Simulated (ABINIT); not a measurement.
# Beyond one shot: SiC (Moissanite)

Aim: iterate the self-energy on SiC (Moissanite) and follow the gap from cycle to cycle.

Calculated with ABINIT 10.8.3; PBE and many-body steps on it, plane waves.

**The experiments to reproduce.**

- Gap 3.33 eV: band gap at cryogenic temperature; bulk crystal (literature value) (quoted in “Silicon carbide diodes for neutron detection”, 2020, arxiv:2009.14696).

Report form: the programs' logs are mostly left out.

## Step 1: Starting point

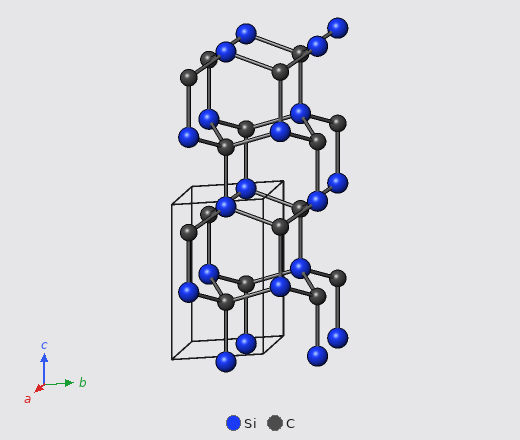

Start, viewed slightly off an axis; silicon blue, carbon dark grey. 2×2×2 cells are drawn. Some periodic images of atoms are drawn too.

Structure file:

```cif
data_structure
_symmetry_space_group_name_H-M 'P 1'
_symmetry_Int_Tables_number 1
_cell_length_a 3.0760
_cell_length_b 3.0760
_cell_length_c 5.0480
_cell_angle_alpha 90.000
_cell_angle_beta 90.000
_cell_angle_gamma 120.000
_cell_volume 41.36
loop_
_atom_site_label
_atom_site_type_symbol
_atom_site_fract_x
_atom_site_fract_y
_atom_site_fract_z
_atom_site_occupancy
Si1 Si 0.33333 0.66667 0.00000 1
Si2 Si 0.66667 0.33333 0.50000 1
C3 C 0.33333 0.66667 0.38500 1
C4 C 0.66667 0.33333 0.88500 1
```

The cell and positions come from the Crystallography Open Database and are kept as given unless a step says otherwise.

## Step 2: Empty states on the mesh, 3×3×4 mesh, 81 bands

This step: ABINIT 10.8.3; DFT, PBE, plane waves, norm-conserving pseudopotentials.

The sums over transitions need many empty states on a uniform mesh; this step solves for them.

Input file run.abi:

```
acell 3*1.0 Angstrom
rprim 
  3.075999999976 0.000000000005 0.000000000000
  -1.537999999993 2.663894142018 0.000000000000
  0.000000000000 0.000000000000 5.048000000000
ntypat 2
znucl 14 6
natom 4
typat 1 1 2 2
xred 
  0.333333333333 0.666666666667 0.000000000000
  0.666666666667 0.333333333333 0.500000000000
  0.333333333333 0.666666666667 0.385000000000
  0.666666666667 0.333333333333 0.885000000000
pp_dirpath "pseudos"
pseudos "Si.upf, C.upf"
ecut 37
ngkpt 3 3 4
nshiftk 1
shiftk 0 0 0
kptopt 1
chksymbreak 0
iscf -2
irdden 1
istwfk *1
nband 81
nbdbuf 6
tolwfr 1e-09
nstep 60
prtvol 0
indata_prefix "in"
outdata_prefix "out"
tmpdata_prefix "tmp"
```

Started as:

```console
$ OMP_NUM_THREADS=1 mpirun -n 4 abinit run.abi > log
```

Wall time 16 s (4 MPI ranks of Arm Neoverse V1, shared host); peak memory 0.28 GiB; 62 s of CPU time.

Numbers from this step:

```
gap                                                           : 2.329 eV
k of the valence top                                          : 0, 0, 0
k of the conduction bottom                                    : 0.3333, 0.3333, 0
least direct gap                                              : 4.403 eV
k points computed                                             : 9
lowest point of the top converged band, above the valence top : 66.6053 eV
```

On this mesh the gap is 2.329 eV.

The density comes from a self-consistent run that is not shown.

## Step 3: Screening, 3×3×4 mesh, 75 bands, screening to 136.1 eV

The RPA dielectric matrix is built and inverted for each q.

This step: RPA screening on PBE, plane waves, norm-conserving pseudopotentials.

run.abi, as its differences from that of step 2:

```diff
@@ -22,10 +22,11 @@
 chksymbreak 0
-iscf -2
-irdden 1
 istwfk *1
-nband 81
-nbdbuf 6
-tolwfr 1e-09
-nstep 60
-prtvol 0
+occopt 1
+irdwfk 1
+optdriver 3
+nband 75
+ecuteps 5
+inclvkb 2
+awtr 1
+symchi 1
 indata_prefix "in"
```

The job ended after 9 s (4 MPI ranks; peak memory 0.51 GiB).

Numbers from this step:

| Item | Value |
| --- | --- |
| ε∞ with local fields, on this mesh, along the program's q direction | 8.941 |
| the same without local fields | 9.774 |
| plasma frequency | 23.09 eV |
| plane waves in the screening matrix | 135 |

Local fields lower ε∞ by 9 %. On a Γ-centred mesh this coarse the value itself is usually too large, while a short band sum pulls it down.

## Step 4: G0W0

The self-energy is evaluated for the states that the input lists, and the levels follow from it, in one-shot runs by the linearised quasiparticle equation.

This step: G0W0 on PBE, plane waves, norm-conserving pseudopotentials.

run.abi, as its differences from that of step 3:

```diff
@@ -25,8 +25,19 @@
 irdwfk 1
-optdriver 3
+optdriver 4
 nband 75
+gwcalctyp 0
+ecutsigx 37
+symsigma 1
+nkptgw 3
+kptgw 
+  0.0000000000 0.0000000000 0.0000000000
+  0.3333333333 0.3333333333 0.0000000000
+  0.3333333333 0.0000000000 0.0000000000
+bdgw 
+  6 10
+  7 10
+  7 10
 ecuteps 5
-inclvkb 2
-awtr 1
-symchi 1
+irdscr 1
+ppmodel 1
 indata_prefix "in"
```

Elapsed: 5.9 s, on 4 MPI ranks; peak memory 0.43 GiB.

Numbers from this step:

* G0W0 gap on the points computed: 2.740 eV
* starting gap on the mesh: 2.329 eV
* k of the valence top: 0, 0, 0
* k of the conduction bottom: 0.3333, 0.3333, 0
* Z at the valence top: 0.806
* Z at the conduction bottom: 0.834
* least direct G0W0 gap on the computed points: 5.217 eV

The gap on the mesh goes from 2.33 eV to 2.74 eV, a correction of +0.41 eV.

## Step 5: Self-consistent COHSEX, cycle 1

This step: self-consistent COHSEX on PBE, plane waves, norm-conserving pseudopotentials.

run.abi, as its differences from that of step 4:

```diff
@@ -27,17 +27,29 @@
 nband 75
-gwcalctyp 0
+gwcalctyp 27
 ecutsigx 37
-symsigma 1
-nkptgw 3
+symsigma 0
+nkptgw 9
 kptgw 
   0.0000000000 0.0000000000 0.0000000000
+  0.3333333333 0.0000000000 0.0000000000
   0.3333333333 0.3333333333 0.0000000000
-  0.3333333333 0.0000000000 0.0000000000
+  0.0000000000 0.0000000000 0.2500000000
+  0.3333333333 0.0000000000 0.2500000000
+  0.3333333333 0.3333333333 0.2500000000
+  0.0000000000 0.0000000000 0.5000000000
+  0.3333333333 0.0000000000 0.5000000000
+  0.3333333333 0.3333333333 0.5000000000
 bdgw 
-  6 10
-  7 10
-  7 10
+  1 22
+  1 22
+  1 22
+  1 22
+  1 22
+  1 22
+  1 22
+  1 22
+  1 22
 ecuteps 5
 irdscr 1
-ppmodel 1
+rhoqpmix 0.3
 indata_prefix "in"
```

The job ended after 23 s (4 MPI ranks; peak memory 1 GiB).

This step gave:

```yaml
quasiparticle_gap_on_the_mesh: 3.603 eV
gap_of_the_density_functional_on_the_mesh: 2.329 eV
k_of_the_valence_top: 0, 0, 0
k_of_the_conduction_bottom: 0.3333, 0.3333, 0
z_at_the_valence_top: 1
z_at_the_conduction_bottom: 1
least_direct_quasiparticle_gap_on_the_computed_points: 6.085 eV
```

Against G0W0 in ABINIT (3×3×4 mesh, 75 bands, screening to 136.1 eV, Godby-Needs plasmon pole), the gap moves by +0.863 eV.

## Step 6: Screening, 3×3×4 mesh, 75 bands, screening to 136.1 eV

This step: RPA screening on PBE, plane waves, norm-conserving pseudopotentials.

Input file run.abi:

```
acell 3*1.0 Angstrom
rprim 
  3.075999999976 0.000000000005 0.000000000000
  -1.537999999993 2.663894142018 0.000000000000
  0.000000000000 0.000000000000 5.048000000000
ntypat 2
znucl 14 6
natom 4
typat 1 1 2 2
xred 
  0.333333333333 0.666666666667 0.000000000000
  0.666666666667 0.333333333333 0.500000000000
  0.333333333333 0.666666666667 0.385000000000
  0.666666666667 0.333333333333 0.885000000000
pp_dirpath "pseudos"
pseudos "Si.upf, C.upf"
ecut 37
ngkpt 3 3 4
nshiftk 1
shiftk 0 0 0
kptopt 1
chksymbreak 0
istwfk *1
occopt 1
irdwfk 1
optdriver 3
nband 75
ecuteps 5
inclvkb 2
awtr 1
symchi 1
gwcalctyp 27
nfreqre 1
nfreqim 0
mbpt_sciss 1.725 eV
nqptdm 1
qptdm 
  0 0 0
indata_prefix "in"
outdata_prefix "out"
tmpdata_prefix "tmp"
```

Wall time 4.2 s (4 MPI ranks); peak memory 0.46 GiB.

This step gave:

```yaml
eps_infinity_with_local_fields_on_this_mesh_along_the_program_s_q_direction: 7.433
the_same_without_local_fields: 8.023
plasma_frequency: 23.09 eV
plane_waves_in_the_screening_matrix: 135
```

This screening uses the functional's bands under a rigid shift, the mean opening of the cycle before.

## Step 7: Screening, 3×3×4 mesh, 75 bands, screening to 136.1 eV

This step: RPA screening on PBE from quasiparticle energies and orbitals, plane waves, norm-conserving pseudopotentials.

run.abi, as its differences from that of step 6:

```diff
@@ -34,6 +34,13 @@
 nfreqim 0
-mbpt_sciss 1.725 eV
-nqptdm 1
+irdqps 1
+nqptdm 8
 qptdm 
-  0 0 0
+  0.3333333333 0.0000000000 0.0000000000
+  0.3333333333 0.3333333333 0.0000000000
+  0.0000000000 0.0000000000 0.2500000000
+  0.3333333333 0.0000000000 0.2500000000
+  0.3333333333 0.3333333333 0.2500000000
+  0.0000000000 0.0000000000 0.5000000000
+  0.3333333333 0.0000000000 0.5000000000
+  0.3333333333 0.3333333333 0.5000000000
 indata_prefix "in"
```

Input file mrgscr.stdin:

```
2
merged
q0_SCR
out_SCR
1
```

Started as:

```console
$ OMP_NUM_THREADS=1 mpirun -n 4 abinit run.abi > log; mrgscr < mrgscr.stdin
```

It took 6.5 s on 4 MPI ranks; peak memory 0.48 GiB.

Numbers from this step:

```
plasma frequency                    : 23.09 eV
plane waves in the screening matrix : 135
```

This screening reads the quasiparticle levels of the cycle before.

## Step 8: Self-consistent COHSEX, cycle 2

The corrected levels of the last cycle go back in.

This step: self-consistent COHSEX on PBE, plane waves, norm-conserving pseudopotentials.

run.abi, as its differences from that of step 7:

```diff
@@ -25,14 +25,10 @@
 irdwfk 1
-optdriver 3
+optdriver 4
 nband 75
-ecuteps 5
-inclvkb 2
-awtr 1
-symchi 1
 gwcalctyp 27
-nfreqre 1
-nfreqim 0
-irdqps 1
-nqptdm 8
-qptdm 
+ecutsigx 37
+symsigma 0
+nkptgw 9
+kptgw 
+  0.0000000000 0.0000000000 0.0000000000
   0.3333333333 0.0000000000 0.0000000000
@@ -45,2 +41,16 @@
   0.3333333333 0.3333333333 0.5000000000
+bdgw 
+  1 22
+  1 22
+  1 22
+  1 22
+  1 22
+  1 22
+  1 22
+  1 22
+  1 22
+ecuteps 5
+irdscr 1
+irdqps 1
+rhoqpmix 0.3
 indata_prefix "in"
```

Started as:

```console
$ OMP_NUM_THREADS=1 mpirun -n 4 abinit run.abi > log
```

Run time: 22 s. Hardware: 4 MPI ranks; peak memory 1 GiB.

Numbers from this step:

```
quasiparticle gap on the mesh                         : 3.908 eV
gap of the density functional on the mesh             : 2.329 eV
k of the valence top                                  : 0, 0, 0
k of the conduction bottom                            : 0.3333, 0.3333, 0
least direct quasiparticle gap on the computed points : 6.417 eV
```

Against the cycle before, the gap moves by +0.305 eV.

## Step 9: Screening, 3×3×4 mesh, 75 bands, screening to 136.1 eV

This step: RPA screening on PBE, plane waves, norm-conserving pseudopotentials.

Input file run.abi:

```
acell 3*1.0 Angstrom
rprim 
  3.075999999976 0.000000000005 0.000000000000
  -1.537999999993 2.663894142018 0.000000000000
  0.000000000000 0.000000000000 5.048000000000
ntypat 2
znucl 14 6
natom 4
typat 1 1 2 2
xred 
  0.333333333333 0.666666666667 0.000000000000
  0.666666666667 0.333333333333 0.500000000000
  0.333333333333 0.666666666667 0.385000000000
  0.666666666667 0.333333333333 0.885000000000
pp_dirpath "pseudos"
pseudos "Si.upf, C.upf"
ecut 37
ngkpt 3 3 4
nshiftk 1
shiftk 0 0 0
kptopt 1
chksymbreak 0
istwfk *1
occopt 1
irdwfk 1
optdriver 3
nband 75
ecuteps 5
inclvkb 2
awtr 1
symchi 1
gwcalctyp 27
nfreqre 1
nfreqim 0
mbpt_sciss 2.064 eV
nqptdm 1
qptdm 
  0 0 0
indata_prefix "in"
outdata_prefix "out"
tmpdata_prefix "tmp"
```

Elapsed: 4.2 s, on 4 MPI ranks; peak memory 0.46 GiB; 16 s of CPU time.

Numbers from this step:

```yaml
eps_infinity_with_local_fields_on_this_mesh_along_the_program_s_q_direction: 7.205
the_same_without_local_fields: 7.760
plasma_frequency: 23.09 eV
plane_waves_in_the_screening_matrix: 135
```

This screening uses the functional's bands under a rigid shift, the mean opening of the cycle before.

## Step 10: Screening, 3×3×4 mesh, 75 bands, screening to 136.1 eV

This step: RPA screening on PBE from quasiparticle energies and orbitals, plane waves, norm-conserving pseudopotentials.

run.abi, as its differences from that of step 9:

```diff
@@ -34,6 +34,13 @@
 nfreqim 0
-mbpt_sciss 2.064 eV
-nqptdm 1
+irdqps 1
+nqptdm 8
 qptdm 
-  0 0 0
+  0.3333333333 0.0000000000 0.0000000000
+  0.3333333333 0.3333333333 0.0000000000
+  0.0000000000 0.0000000000 0.2500000000
+  0.3333333333 0.0000000000 0.2500000000
+  0.3333333333 0.3333333333 0.2500000000
+  0.0000000000 0.0000000000 0.5000000000
+  0.3333333333 0.0000000000 0.5000000000
+  0.3333333333 0.3333333333 0.5000000000
 indata_prefix "in"
```

mrgscr.stdin is that of step 7.

Started as:

```console
$ OMP_NUM_THREADS=1 mpirun -n 4 abinit run.abi > log; mrgscr < mrgscr.stdin
```

Elapsed: 6.5 s, on 4 MPI ranks; peak memory 0.48 GiB; 26 s of CPU time.

Numbers from this step:

```
plasma frequency                    : 23.09 eV
plane waves in the screening matrix : 135
```

This screening reads the quasiparticle levels of the cycle before.

## Step 11: Self-consistent COHSEX, cycle 3

This step: self-consistent COHSEX on PBE, plane waves, norm-conserving pseudopotentials.

run.abi, as its differences from that of step 10:

```diff
@@ -25,14 +25,10 @@
 irdwfk 1
-optdriver 3
+optdriver 4
 nband 75
-ecuteps 5
-inclvkb 2
-awtr 1
-symchi 1
 gwcalctyp 27
-nfreqre 1
-nfreqim 0
-irdqps 1
-nqptdm 8
-qptdm 
+ecutsigx 37
+symsigma 0
+nkptgw 9
+kptgw 
+  0.0000000000 0.0000000000 0.0000000000
   0.3333333333 0.0000000000 0.0000000000
@@ -45,2 +41,16 @@
   0.3333333333 0.3333333333 0.5000000000
+bdgw 
+  1 22
+  1 22
+  1 22
+  1 22
+  1 22
+  1 22
+  1 22
+  1 22
+  1 22
+ecuteps 5
+irdscr 1
+irdqps 1
+rhoqpmix 0.3
 indata_prefix "in"
```

Started as:

```console
$ OMP_NUM_THREADS=1 mpirun -n 4 abinit run.abi > log
```

Elapsed: 22 s, on 4 MPI ranks; peak memory 1 GiB.

Numbers from this step:

- quasiparticle gap on the mesh: 3.943 eV
- gap of the density functional on the mesh: 2.329 eV
- k of the valence top: 0, 0, 0
- k of the conduction bottom: 0.3333, 0.3333, 0
- least direct quasiparticle gap on the computed points: 6.462 eV

Against the cycle before, the gap moves by +0.035 eV.

## Step 12: Screening, 3×3×4 mesh, 75 bands, screening to 136.1 eV

This step: RPA screening on PBE, plane waves, norm-conserving pseudopotentials.

Input file run.abi:

```
acell 3*1.0 Angstrom
rprim 
  3.075999999976 0.000000000005 0.000000000000
  -1.537999999993 2.663894142018 0.000000000000
  0.000000000000 0.000000000000 5.048000000000
ntypat 2
znucl 14 6
natom 4
typat 1 1 2 2
xred 
  0.333333333333 0.666666666667 0.000000000000
  0.666666666667 0.333333333333 0.500000000000
  0.333333333333 0.666666666667 0.385000000000
  0.666666666667 0.333333333333 0.885000000000
pp_dirpath "pseudos"
pseudos "Si.upf, C.upf"
ecut 37
ngkpt 3 3 4
nshiftk 1
shiftk 0 0 0
kptopt 1
chksymbreak 0
istwfk *1
occopt 1
irdwfk 1
optdriver 3
nband 75
ecuteps 5
inclvkb 2
awtr 1
symchi 1
gwcalctyp 27
nfreqre 1
nfreqim 0
mbpt_sciss 2.115 eV
nqptdm 1
qptdm 
  0 0 0
indata_prefix "in"
outdata_prefix "out"
tmpdata_prefix "tmp"
```

The job ended after 4.2 s (4 MPI ranks; peak memory 0.46 GiB; 16 s of CPU time).

Numbers from this step:

* ε∞ with local fields, on this mesh, along the program's q direction: 7.172
* the same without local fields: 7.722
* plasma frequency: 23.09 eV
* plane waves in the screening matrix: 135

This screening uses the functional's bands under a rigid shift, the mean opening of the cycle before.

## Step 13: Screening, 3×3×4 mesh, 75 bands, screening to 136.1 eV

This step: RPA screening on PBE from quasiparticle energies and orbitals, plane waves, norm-conserving pseudopotentials.

run.abi, as its differences from that of step 12:

```diff
@@ -34,6 +34,13 @@
 nfreqim 0
-mbpt_sciss 2.115 eV
-nqptdm 1
+irdqps 1
+nqptdm 8
 qptdm 
-  0 0 0
+  0.3333333333 0.0000000000 0.0000000000
+  0.3333333333 0.3333333333 0.0000000000
+  0.0000000000 0.0000000000 0.2500000000
+  0.3333333333 0.0000000000 0.2500000000
+  0.3333333333 0.3333333333 0.2500000000
+  0.0000000000 0.0000000000 0.5000000000
+  0.3333333333 0.0000000000 0.5000000000
+  0.3333333333 0.3333333333 0.5000000000
 indata_prefix "in"
```

mrgscr.stdin is that of step 10.

Started as:

```console
$ OMP_NUM_THREADS=1 mpirun -n 4 abinit run.abi > log; mrgscr < mrgscr.stdin
```

Wall time 6.5 s (4 MPI ranks); peak memory 0.48 GiB.

This step gave:

| Item | Value |
| --- | --- |
| plasma frequency | 23.09 eV |
| plane waves in the screening matrix | 135 |

This screening reads the quasiparticle levels of the cycle before.

## Step 14: Self-consistent COHSEX, cycle 4

This step: self-consistent COHSEX on PBE, plane waves, norm-conserving pseudopotentials.

run.abi, as its differences from that of step 13:

```diff
@@ -25,14 +25,10 @@
 irdwfk 1
-optdriver 3
+optdriver 4
 nband 75
-ecuteps 5
-inclvkb 2
-awtr 1
-symchi 1
 gwcalctyp 27
-nfreqre 1
-nfreqim 0
-irdqps 1
-nqptdm 8
-qptdm 
+ecutsigx 37
+symsigma 0
+nkptgw 9
+kptgw 
+  0.0000000000 0.0000000000 0.0000000000
   0.3333333333 0.0000000000 0.0000000000
@@ -45,2 +41,16 @@
   0.3333333333 0.3333333333 0.5000000000
+bdgw 
+  1 22
+  1 22
+  1 22
+  1 22
+  1 22
+  1 22
+  1 22
+  1 22
+  1 22
+ecuteps 5
+irdscr 1
+irdqps 1
+rhoqpmix 0.3
 indata_prefix "in"
```

Started as:

```console
$ OMP_NUM_THREADS=1 mpirun -n 4 abinit run.abi > log
```

Elapsed: 22 s, on 4 MPI ranks; peak memory 1 GiB.

This step gave:

| Item | Value |
| --- | --- |
| quasiparticle gap on the mesh | 3.908 eV |
| gap of the density functional on the mesh | 2.329 eV |
| k of the valence top | 0, 0, 0 |
| k of the conduction bottom | 0.3333, 0.3333, 0 |
| least direct quasiparticle gap on the computed points | 6.438 eV |

Against the cycle before, the gap moves by −0.035 eV.

## Step 15: Screening, 3×3×4 mesh, 75 bands, screening to 136.1 eV

This step: RPA screening on PBE, plane waves, norm-conserving pseudopotentials.

Input file run.abi:

```
acell 3*1.0 Angstrom
rprim 
  3.075999999976 0.000000000005 0.000000000000
  -1.537999999993 2.663894142018 0.000000000000
  0.000000000000 0.000000000000 5.048000000000
ntypat 2
znucl 14 6
natom 4
typat 1 1 2 2
xred 
  0.333333333333 0.666666666667 0.000000000000
  0.666666666667 0.333333333333 0.500000000000
  0.333333333333 0.666666666667 0.385000000000
  0.666666666667 0.333333333333 0.885000000000
pp_dirpath "pseudos"
pseudos "Si.upf, C.upf"
ecut 37
ngkpt 3 3 4
nshiftk 1
shiftk 0 0 0
kptopt 1
chksymbreak 0
istwfk *1
occopt 1
irdwfk 1
optdriver 3
nband 75
ecuteps 5
inclvkb 2
awtr 1
symchi 1
gwcalctyp 27
nfreqre 1
nfreqim 0
mbpt_sciss 2.098 eV
nqptdm 1
qptdm 
  0 0 0
indata_prefix "in"
outdata_prefix "out"
tmpdata_prefix "tmp"
```

It took 4.2 s on 4 MPI ranks; peak memory 0.46 GiB; 16 s of CPU time.

This step gave:

| Quantity | Value |
| --- | --- |
| ε∞ with local fields, on this mesh, along the program's q direction | 7.183 |
| the same without local fields | 7.735 |
| plasma frequency | 23.09 eV |
| plane waves in the screening matrix | 135 |

This screening uses the functional's bands under a rigid shift, the mean opening of the cycle before.

## Step 16: Screening, 3×3×4 mesh, 75 bands, screening to 136.1 eV

This step: RPA screening on PBE from quasiparticle energies and orbitals, plane waves, norm-conserving pseudopotentials.

run.abi, as its differences from that of step 15:

```diff
@@ -34,6 +34,13 @@
 nfreqim 0
-mbpt_sciss 2.098 eV
-nqptdm 1
+irdqps 1
+nqptdm 8
 qptdm 
-  0 0 0
+  0.3333333333 0.0000000000 0.0000000000
+  0.3333333333 0.3333333333 0.0000000000
+  0.0000000000 0.0000000000 0.2500000000
+  0.3333333333 0.0000000000 0.2500000000
+  0.3333333333 0.3333333333 0.2500000000
+  0.0000000000 0.0000000000 0.5000000000
+  0.3333333333 0.0000000000 0.5000000000
+  0.3333333333 0.3333333333 0.5000000000
 indata_prefix "in"
```

mrgscr.stdin is that of step 13.

Started as:

```console
$ OMP_NUM_THREADS=1 mpirun -n 4 abinit run.abi > log; mrgscr < mrgscr.stdin
```

The job ended after 6.5 s (4 MPI ranks; peak memory 0.48 GiB; 26 s of CPU time).

This step gave:

| Item | Value |
| --- | --- |
| plasma frequency | 23.09 eV |
| plane waves in the screening matrix | 135 |

This screening reads the quasiparticle levels of the cycle before.

## Step 17: Self-consistent COHSEX, cycle 5

This step: self-consistent COHSEX on PBE, plane waves, norm-conserving pseudopotentials.

run.abi, as its differences from that of step 16:

```diff
@@ -25,14 +25,10 @@
 irdwfk 1
-optdriver 3
+optdriver 4
 nband 75
-ecuteps 5
-inclvkb 2
-awtr 1
-symchi 1
 gwcalctyp 27
-nfreqre 1
-nfreqim 0
-irdqps 1
-nqptdm 8
-qptdm 
+ecutsigx 37
+symsigma 0
+nkptgw 9
+kptgw 
+  0.0000000000 0.0000000000 0.0000000000
   0.3333333333 0.0000000000 0.0000000000
@@ -45,2 +41,16 @@
   0.3333333333 0.3333333333 0.5000000000
+bdgw 
+  1 22
+  1 22
+  1 22
+  1 22
+  1 22
+  1 22
+  1 22
+  1 22
+  1 22
+ecuteps 5
+irdscr 1
+irdqps 1
+rhoqpmix 0.3
 indata_prefix "in"
```

Started as:

```console
$ OMP_NUM_THREADS=1 mpirun -n 4 abinit run.abi > log
```

Elapsed: 22 s, on 4 MPI ranks; peak memory 1 GiB; 88 s of CPU time.

This step gave:

```yaml
quasiparticle_gap_on_the_mesh: 3.871 eV
gap_of_the_density_functional_on_the_mesh: 2.329 eV
k_of_the_valence_top: 0, 0, 0
k_of_the_conduction_bottom: 0.3333, 0.3333, 0
least_direct_quasiparticle_gap_on_the_computed_points: 6.411 eV
```

Against the cycle before, the gap moves by −0.037 eV.

(Continued in part 2 of 2.)

[Paths, hosts, dates, memory and timing lines, banners, echoed tables and standing remarks are left out of the program output.]

[Logs are printed without paths, hosts, clocks, repeated set-up lines and the standing remarks that a program may print on its own settings, such as how far it seeks lower states.]

[Runs of the session that timed out or met a known fault of the program may be left out.]

[Hosts, paths, dates, database ids (printed as entryN), source tags and the programs' standing remarks are cut or masked in the printed files.]

[G0W0 gaps are taken among the corrected bands and points alone; a level outside them can change the order at an edge.]

[Where the unnamed code stands beside ABINIT at settings called matched, ABINIT's density can come from a denser mesh and the files from another edition; pairs whose starting gaps differed by over 0.03 eV were left out, so agreement reads better than it is.]
